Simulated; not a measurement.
**Field-gradient calculation, with input and output: TiO₂**

TiO₂ (24 atoms in the cell), computed with DFT PBE, scalar-relativistic, plane waves, PAW, no spin polarisation.

The structure derives from an entry of the Crystallography Open Database.

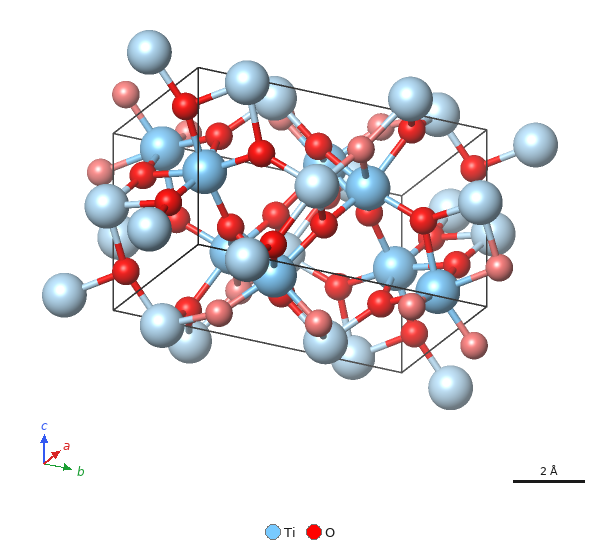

Figure 1. The input geometry (ball-and-stick view of the cell of the calculation, seen at an oblique angle; neighbours outside the cell are drawn fainter). Near neighbours in the crystal (not all of them lie inside the picture): Ti has 6 O at 1.86 to 2.10 Å; O has 3 Ti at 1.86 to 2.10 Å.

## Input
```yaml
crystal:
  lattice:
    - [5.1699596753, 0.0, 0.0]
    - [0.0, 9.2581807318, 0.0]
    - [0.0, 0.0, 5.5041172666]
  atoms:
    - { symbol: Ti, position: [0.1377953272, 0.128990592, 0.9082431152] }
    - { symbol: Ti, position: [0.6377953272, 0.371009408, 0.0917568848] }
    - { symbol: Ti, position: [0.8622046728, 0.628990592, 0.5917568848] }
    - { symbol: Ti, position: [0.3622046728, 0.871009408, 0.4082431152] }
    - { symbol: Ti, position: [0.8622046728, 0.871009408, 0.0917568848] }
    - { symbol: Ti, position: [0.3622046728, 0.628990592, 0.9082431152] }
    - { symbol: Ti, position: [0.1377953272, 0.371009408, 0.4082431152] }
    - { symbol: Ti, position: [0.6377953272, 0.128990592, 0.5917568848] }
    - { symbol: O, position: [0.4640311222, 0.2297713807, 0.8917653772] }
    - { symbol: O, position: [0.9640311222, 0.2702286193, 0.1082346228] }
    - { symbol: O, position: [0.5359688778, 0.7297713807, 0.6082346228] }
    - { symbol: O, position: [0.0359688778, 0.7702286193, 0.3917653772] }
    - { symbol: O, position: [0.5359688778, 0.7702286193, 0.1082346228] }
    - { symbol: O, position: [0.0359688778, 0.7297713807, 0.8917653772] }
    - { symbol: O, position: [0.4640311222, 0.2702286193, 0.3917653772] }
    - { symbol: O, position: [0.9640311222, 0.2297713807, 0.6082346228] }
    - { symbol: O, position: [0.8169999269, 0.0101896401, 0.8517022524] }
    - { symbol: O, position: [0.3169999269, 0.4898103599, 0.1482977476] }
    - { symbol: O, position: [0.1830000731, 0.5101896401, 0.6482977476] }
    - { symbol: O, position: [0.6830000731, 0.9898103599, 0.3517022524] }
    - { symbol: O, position: [0.1830000731, 0.9898103599, 0.1482977476] }
    - { symbol: O, position: [0.6830000731, 0.5101896401, 0.8517022524] }
    - { symbol: O, position: [0.8169999269, 0.4898103599, 0.3517022524] }
    - { symbol: O, position: [0.3169999269, 0.0101896401, 0.6482977476] }
basis:
  ecutwfc: 420
kpoints:
  mp_grid: { grid: [6, 4, 6] }
hamiltonian:
  xc: pbe
scf:
  occupations: { method: fixed }
output:
  forces: true
  stress: true
  eigenvalues: true
  efg: {}
checkpoint:
  read: start.run
  write: ck
  compress: false
  write_wavefunctions: false
  write_every: 100000
```

Launch command:
```bash
dft run input.yaml --threads 8 --pin off --max-ram 22528MiB --backend cpu --events-out ev --progress --plain --runs-dir out
```

## Log
```
Engine: dft, x86_64-unknown-linux-gnu
Pseudopotentials: kind: paw
Pseudopotential: Ti, paw, valence charge 12, recommended cutoff 420 eV (normal), Ti.paw
Pseudopotential: O, paw, valence charge 6, recommended cutoff 420 eV (normal), O.paw
Functional definition: PBE
  parameter kappa = 0.804
  parameter beta = 0.06672455060314922
  exchange = pbe_x(kappa = kappa, mu = beta*pi^2/3)
  correlation = pbe_c(beta = beta)
Crystal: 24 atoms, lattice volume = 263.451 Å³
Basis set: ecut = 420 eV, 5145 PW (Γ), exchange–correlation on 72×128×80 points (8 copies of the dense FFT grid, shifted against one another)
Bands: 120, of which v1, the nominal top of the filled ones, is band 96 counted from 1 (95 counted from 0)
Symmetry: 8 space group operations
Space group: Pbca (ITA 61), of the structure as read, at distance tolerance 6.4e-5 Å
k-points: 48 of 144
Non-local potential: Ti, projectors of the file, l = 0: 3, l = 1: 2, l = 2: 3, l = 3: 1
Non-local potential: O, projectors of the file, l = 0: 2, l = 1: 2, l = 2: 1
PAW form: soft (Blöchl's): semilocal exchange-correlation on the pseudo side does not see the compensation charge
PAW one-centre angular grid: Ti, 590 points (default); XC on 64 Gauss nodes
PAW one-centre angular grid: O, 110 points (default); XC on 64 Gauss nodes
Initial density: read from a saved state, or passed on in memory by an earlier SCF of this step, an earlier step, the calling program or the single point that the run made first
Initial wavefunctions: pseudopotential atomic-orbital guess
Functional: x = pbe(κ = 0.804, μ = 0.2195149727645171), c = pbe(β = 0.06672455060314922)
iter 1 solved again at ethr=1.28e-8 eV; its pass at ethr=3.10e-3 eV (dr2=2.46e-5 eV) is discarded
SCF iter   1: F=—  HF=-29109.644486 eV  |F-HF|=—  |Δ(HF+E_count)|=         —  Δρ=2.67e-7  dr2=1.48e-10  ethr=1.28e-8  ⟨swp⟩=4.0  Hψ=35111  notcnv=0  defer=1038
eigensolver tolerance schedule: the retry pair's looser diagonalisation over-reported the residual by 166845.20 of it (diagonalisation noise at 2.23 of the residual, at the tolerance the schedule requests for it); recorded, not acted on — ethr = c·dr2/N_el stays at c = 1.0e-1
preconditioner: auto → Resta (q_TF=auto, 2.588 Å⁻¹)  ε∞=8.4  [insulator: Δε(μ)=2.396 eV  Ē_g=9.489 eV  n_scr=70 (ndim 8)  ℏωp=25.9 eV  f_vac=0.046  ε∞_Penn≈8.4]
SCF iter   2: F=-29109.644486 eV  HF=-29109.644486 eV  |F-HF|=2.00e-10  |Δ(HF+E_count)|=   1.67e-8  Δρ=3.05e-7  dr2=2.31e-10  ethr=1.00e-12  ⟨swp⟩=11.1  Hψ=24623  notcnv=0
SCF 1 converged in 2 iterations: F = -29109.644486 eV  dr2 = 2.31e-10
  greatest PAW one-centre occupation: 0.999 electrons in one spin orbital (limit 2), on the Ti atom at site 7 (counted from 0), in its partial waves of l = 0
SCF converged after 2 iterations
Free energy (F): -29109.644486 eV
Harris-Foulkes:  -29109.644486 eV  (|F-HF|=2.00e-10)
Internal energy: -29109.644486 eV  (E = F + TS)
E sigma→0 (E₀):  -29109.644486 eV
Fermi energy:    7.944791 eV
--- Per-component energies (eV) ---
  E_band       = -1713.197610
  E_kinetic    = 4978.240081
  E_local      = -13158.341124  (includes V_loc(G=0)·N_el)
  E_nonlocal   = 786.733265
  E_hartree    = 5037.444557
  E_xc         = -1968.213824
  E_vxc        = -2492.347149  (∫ρ·V_xc dr)
  E_paw        = -10887.286569  (= ΣΔE_a)
  E_vpaw       = -1902.412127  (= ΣTr[D̂ρ^β])
  E_aug_tail   = 0.040191  (compensation charges beyond the density's cutoff)
  E_ewald      = -13898.261062
  E_smearing   = -0.000000  (= −TS)
  E_closure    = -0.000000  (closes the sum)
  Σ components = -29109.644486   (vs F -29109.644486, Δ=0.00e0)
--- Forces (eV/Å), atoms counted from 1 ---
  atom   1  Ti    -0.00002495    -0.00005875    -0.00002900
  atom   2  Ti    -0.00002495     0.00005875     0.00002900
  atom   3  Ti     0.00002495    -0.00005875     0.00002900
  atom   4  Ti     0.00002495     0.00005875    -0.00002900
  atom   5  Ti     0.00002495     0.00005875     0.00002900
  atom   6  Ti     0.00002495    -0.00005875    -0.00002900
  atom   7  Ti    -0.00002495     0.00005875    -0.00002900
  atom   8  Ti    -0.00002495    -0.00005875     0.00002900
  atom   9  O      0.00001789     0.00003590    -0.00001266
  atom  10  O      0.00001789    -0.00003590     0.00001266
  atom  11  O     -0.00001789     0.00003590     0.00001266
  atom  12  O     -0.00001789    -0.00003590    -0.00001266
  atom  13  O     -0.00001789    -0.00003590     0.00001266
  atom  14  O     -0.00001789     0.00003590    -0.00001266
  atom  15  O      0.00001789    -0.00003590    -0.00001266
  atom  16  O      0.00001789     0.00003590     0.00001266
  atom  17  O      0.00002100    -0.00000465    -0.00001555
  atom  18  O      0.00002100     0.00000465     0.00001555
  atom  19  O     -0.00002100    -0.00000465     0.00001555
  atom  20  O     -0.00002100     0.00000465    -0.00001555
  atom  21  O     -0.00002100     0.00000465     0.00001555
  atom  22  O     -0.00002100    -0.00000465    -0.00001555
  atom  23  O      0.00002100     0.00000465    -0.00001555
  atom  24  O      0.00002100    -0.00000465     0.00001555
  max |Σ_I F_I| component: 9.76e-19 eV/Å
--- Stress (GPa, compression-positive) ---
       -0.005157       0.000000       0.000000
        0.000000       0.006034       0.000000
        0.000000       0.000000       0.003149
  P = ⅓ Tr σ = 0.0013 GPa (0.013 kbar)
--- PAW observables at the nuclei: V_zz in 10²¹ V/m², potentials from the cell's mean, atoms counted from 1 ---
  atom   1  Ti V_zz =    -2.184481   η = 0.9038   by run symmetry: allowed
            electrostatic potential = -2526.221709 V   contact ρ = none
  atom   2  Ti V_zz =    -2.184481   η = 0.9038   by run symmetry: allowed
            electrostatic potential = -2526.221709 V   contact ρ = none
  atom   3  Ti V_zz =    -2.184481   η = 0.9038   by run symmetry: allowed
            electrostatic potential = -2526.221709 V   contact ρ = none
  atom   4  Ti V_zz =    -2.184481   η = 0.9038   by run symmetry: allowed
            electrostatic potential = -2526.221709 V   contact ρ = none
  atom   5  Ti V_zz =    -2.184481   η = 0.9038   by run symmetry: allowed
            electrostatic potential = -2526.221709 V   contact ρ = none
  atom   6  Ti V_zz =    -2.184481   η = 0.9038   by run symmetry: allowed
            electrostatic potential = -2526.221709 V   contact ρ = none
  atom   7  Ti V_zz =    -2.184481   η = 0.9038   by run symmetry: allowed
            electrostatic potential = -2526.221709 V   contact ρ = none
  atom   8  Ti V_zz =    -2.184481   η = 0.9038   by run symmetry: allowed
            electrostatic potential = -2526.221709 V   contact ρ = none
  atom   9  O  V_zz =    -2.497395   η = 0.8366   by run symmetry: allowed
            electrostatic potential = -623.886661 V   contact ρ = none
  atom  10  O  V_zz =    -2.497395   η = 0.8366   by run symmetry: allowed
            electrostatic potential = -623.886661 V   contact ρ = none
  atom  11  O  V_zz =    -2.497395   η = 0.8366   by run symmetry: allowed
            electrostatic potential = -623.886661 V   contact ρ = none
  atom  12  O  V_zz =    -2.497395   η = 0.8366   by run symmetry: allowed
            electrostatic potential = -623.886661 V   contact ρ = none
  atom  13  O  V_zz =    -2.497395   η = 0.8366   by run symmetry: allowed
            electrostatic potential = -623.886661 V   contact ρ = none
  atom  14  O  V_zz =    -2.497395   η = 0.8366   by run symmetry: allowed
            electrostatic potential = -623.886661 V   contact ρ = none
  atom  15  O  V_zz =    -2.497395   η = 0.8366   by run symmetry: allowed
            electrostatic potential = -623.886661 V   contact ρ = none
  atom  16  O  V_zz =    -2.497395   η = 0.8366   by run symmetry: allowed
            electrostatic potential = -623.886661 V   contact ρ = none
  atom  17  O  V_zz =    +2.085235   η = 0.8551   by run symmetry: allowed
            electrostatic potential = -623.877973 V   contact ρ = none
  atom  18  O  V_zz =    +2.085235   η = 0.8551   by run symmetry: allowed
            electrostatic potential = -623.877973 V   contact ρ = none
  atom  19  O  V_zz =    +2.085235   η = 0.8551   by run symmetry: allowed
            electrostatic potential = -623.877973 V   contact ρ = none
  atom  20  O  V_zz =    +2.085235   η = 0.8551   by run symmetry: allowed
            electrostatic potential = -623.877973 V   contact ρ = none
  atom  21  O  V_zz =    +2.085235   η = 0.8551   by run symmetry: allowed
            electrostatic potential = -623.877973 V   contact ρ = none
  atom  22  O  V_zz =    +2.085235   η = 0.8551   by run symmetry: allowed
            electrostatic potential = -623.877973 V   contact ρ = none
  atom  23  O  V_zz =    +2.085235   η = 0.8551   by run symmetry: allowed
            electrostatic potential = -623.877973 V   contact ρ = none
  atom  24  O  V_zz =    +2.085235   η = 0.8551   by run symmetry: allowed
            electrostatic potential = -623.877973 V   contact ρ = none
--- Band table (eV; the first three rows and the last of 48) ---
  k-point 0: bands = ["-48.5108", "-48.5021", "-48.4884", "-48.4836", "-48.4832", "-48.4797", "-48.4646", "-48.4642", "-24.9455", "-24.9217", "-24.9105", "-24.9007", "-24.8958", "-24.8343", "-24.8299", "-24.7930", "-24.7755", "-24.7536", "-24.7512", "-24.7464", "-24.7348", "-24.7268", "-24.7223", "-24.6983", "-24.6821", "-24.6752", "-24.6750", "-24.6437", "-24.6432", "-24.6422", "-24.6347", "-24.6332", "-9.7350", "-9.0693", "-9.0394", "-8.6966", "-8.4976", "-8.4613", "-8.4332", "-8.4240", "-8.3530", "-8.3425", "-8.2587", "-8.2543", "-8.2302", "-8.1588", "-8.0834", "-8.0036", "3.1893", "3.2230", "3.5062", "3.5933", "3.6892", "3.6944", "3.8055", "3.8512", "3.8699", "4.0866", "4.1243", "4.1417", "4.1914", "4.2272", "4.2577", "4.5192", "4.6058", "4.6120", "4.6973", "4.7419", "4.9800", "5.0187", "5.3639", "5.3910", "5.4862", "5.6173", "5.7464", "5.8958", "5.9126", "5.9426", "6.0006", "6.2876", "6.3311", "6.5371", "6.5867", "6.7286", "6.7783", "6.9555", "7.1862", "7.2178", "7.2284", "7.2578", "7.2908", "7.3556", "7.4900", "7.7214", "7.7596", "7.9448", "10.3406", "10.6457", "10.7976", "10.7998", "10.8679", "10.9045", "10.9800", "11.0367", "11.1556", "11.1901", "11.2280", "11.2771", "11.5285", "11.5451", "11.5600", "11.5762", "11.6779", "11.8200", "11.8981", "11.9310", "11.9378", "11.9900", "12.5090", "12.5448"]
  k-point 1: bands = ["-48.5097", "-48.5016", "-48.4911", "-48.4884", "-48.4802", "-48.4758", "-48.4654", "-48.4646", "-24.9443", "-24.9241", "-24.9120", "-24.9043", "-24.8881", "-24.8267", "-24.8260", "-24.8074", "-24.7632", "-24.7629", "-24.7564", "-24.7404", "-24.7379", "-24.7329", "-24.7240", "-24.6892", "-24.6879", "-24.6773", "-24.6711", "-24.6520", "-24.6405", "-24.6347", "-24.6344", "-24.6326", "-9.6696", "-9.0804", "-9.0566", "-8.6600", "-8.6234", "-8.5071", "-8.4506", "-8.3921", "-8.3404", "-8.3027", "-8.2658", "-8.2231", "-8.2198", "-8.1360", "-8.1063", "-8.0195", "3.2697", "3.2780", "3.4137", "3.6146", "3.6309", "3.7012", "3.7026", "3.8842", "3.9617", "4.0643", "4.1122", "4.1660", "4.2230", "4.3813", "4.3822", "4.4428", "4.5895", "4.7252", "4.7751", "4.7811", "5.0868", "5.1180", "5.1524", "5.3839", "5.4092", "5.4867", "5.7356", "5.7765", "5.9589", "6.0851", "6.1827", "6.2349", "6.2468", "6.6712", "6.7047", "6.7548", "6.8383", "6.8792", "6.9064", "7.0472", "7.1142", "7.1316", "7.1757", "7.4000", "7.4686", "7.6398", "7.6712", "7.8544", "10.5219", "10.6395", "10.8074", "10.8340", "10.8569", "10.9322", "10.9902", "11.0316", "11.1243", "11.1922", "11.2253", "11.3788", "11.3824", "11.4367", "11.6534", "11.6733", "11.7349", "11.7854", "11.9393", "11.9526", "11.9604", "12.0823", "12.3434", "12.5049"]
  k-point 2: bands = ["-48.5063", "-48.5002", "-48.4949", "-48.4948", "-48.4756", "-48.4714", "-48.4677", "-48.4659", "-24.9402", "-24.9238", "-24.9197", "-24.9155", "-24.8603", "-24.8273", "-24.8226", "-24.8059", "-24.7848", "-24.7604", "-24.7555", "-24.7545", "-24.7361", "-24.7247", "-24.7239", "-24.7044", "-24.6781", "-24.6760", "-24.6671", "-24.6604", "-24.6360", "-24.6357", "-24.6293", "-24.6288", "-9.4846", "-9.1005", "-9.0888", "-8.9039", "-8.5619", "-8.5272", "-8.4936", "-8.3473", "-8.3141", "-8.2955", "-8.2592", "-8.1839", "-8.1706", "-8.1676", "-8.1162", "-8.0636", "3.3587", "3.4312", "3.4777", "3.4807", "3.5359", "3.5436", "3.7789", "3.9904", "4.1104", "4.1121", "4.1154", "4.1805", "4.2000", "4.3111", "4.4378", "4.6091", "4.7792", "4.8022", "4.9035", "4.9055", "4.9493", "5.2791", "5.3115", "5.3325", "5.3528", "5.5074", "5.6514", "5.8001", "5.9085", "6.0428", "6.0773", "6.3858", "6.4051", "6.4069", "6.5196", "6.6240", "6.6297", "6.9133", "6.9247", "6.9697", "6.9974", "7.0219", "7.1220", "7.3536", "7.3595", "7.3893", "7.5194", "7.6211", "10.6429", "10.7828", "10.8648", "10.8714", "10.8911", "10.9380", "10.9751", "11.0593", "11.1399", "11.2073", "11.2216", "11.2339", "11.3288", "11.5444", "11.6049", "11.6711", "11.8470", "11.8816", "12.0066", "12.0298", "12.0587", "12.0898", "12.2581", "12.4134"]
  k-point 47: bands = ["-48.4949", "-48.4949", "-48.4949", "-48.4949", "-48.4743", "-48.4743", "-48.4743", "-48.4743", "-24.9236", "-24.9236", "-24.9236", "-24.9236", "-24.8572", "-24.8572", "-24.8572", "-24.8572", "-24.7518", "-24.7518", "-24.7518", "-24.7518", "-24.6929", "-24.6929", "-24.6929", "-24.6929", "-24.6766", "-24.6766", "-24.6766", "-24.6766", "-24.6418", "-24.6418", "-24.6418", "-24.6418", "-8.9322", "-8.9322", "-8.9322", "-8.9322", "-8.5739", "-8.5739", "-8.5739", "-8.5739", "-8.3256", "-8.3256", "-8.3256", "-8.3256", "-8.2085", "-8.2085", "-8.2085", "-8.2085", "3.5432", "3.5432", "3.5432", "3.5432", "3.6210", "3.6210", "3.6210", "3.6210", "4.2589", "4.2589", "4.2589", "4.2589", "4.3345", "4.3345", "4.3345", "4.3345", "4.9985", "4.9985", "4.9985", "4.9985", "5.2455", "5.2455", "5.2455", "5.2455", "5.6229", "5.6229", "5.6229", "5.6229", "6.0900", "6.0900", "6.0900", "6.0900", "6.4405", "6.4405", "6.4405", "6.4405", "6.6249", "6.6249", "6.6249", "6.6249", "6.9421", "6.9421", "6.9421", "6.9421", "7.4309", "7.4309", "7.4309", "7.4309", "10.8943", "10.8943", "10.8943", "10.8943", "10.9494", "10.9494", "10.9494", "10.9494", "11.3070", "11.3070", "11.3070", "11.3070", "11.5971", "11.5971", "11.5971", "11.5971", "11.9914", "11.9914", "11.9914", "11.9914", "12.0964", "12.0965", "12.0965", "12.0965"]
```

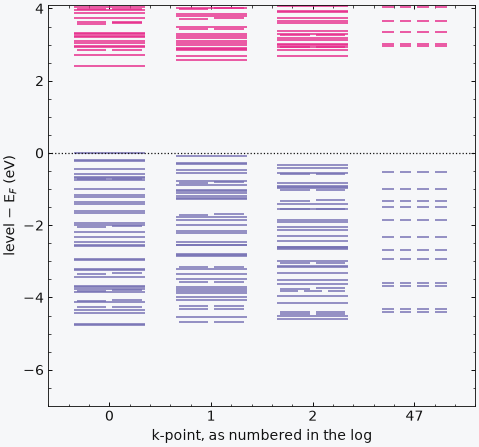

Figure 2. Kohn–Sham levels near the Fermi level (dotted) at the few k-points that the log prints; levels within 0.02 eV of each other stand side by side. Among these points the highest filled and lowest empty levels are 2.40 eV apart, which is the gap on the mesh.

## Key numbers

```json
{"quantity": "outcome", "value": "converged"}
{"quantity": "space group (tolerance 0.01 Å)", "value": "Pbca (61)"}
{"quantity": "electrons treated", "value": "192"}
{"quantity": "free energy", "value": "−29109.6445 eV"}
{"quantity": "Fermi energy", "value": "7.945 eV"}
{"quantity": "gap on the k-point mesh", "value": "2.40 eV"}
{"quantity": "pressure", "value": "0.00 GPa"}
{"quantity": "field gradient V_zz (10²¹ V/m²)", "value": "Ti −2.18, Ti −2.18, Ti −2.18, Ti −2.18, Ti −2.18, Ti −2.18, Ti −2.18, Ti −2.18 (the first 8 of 24 sites)"}
{"quantity": "largest force (length of the vector)", "value": "under 0.001 eV/Å"}
{"quantity": "hardware", "value": "8 threads of Intel Xeon (Sapphire Rapids), 64 GiB of memory available, shared host"}
{"quantity": "wall time", "value": "8.1 s (CPU time 48 s)"}
{"quantity": "peak memory", "value": "2.3 GiB"}
```
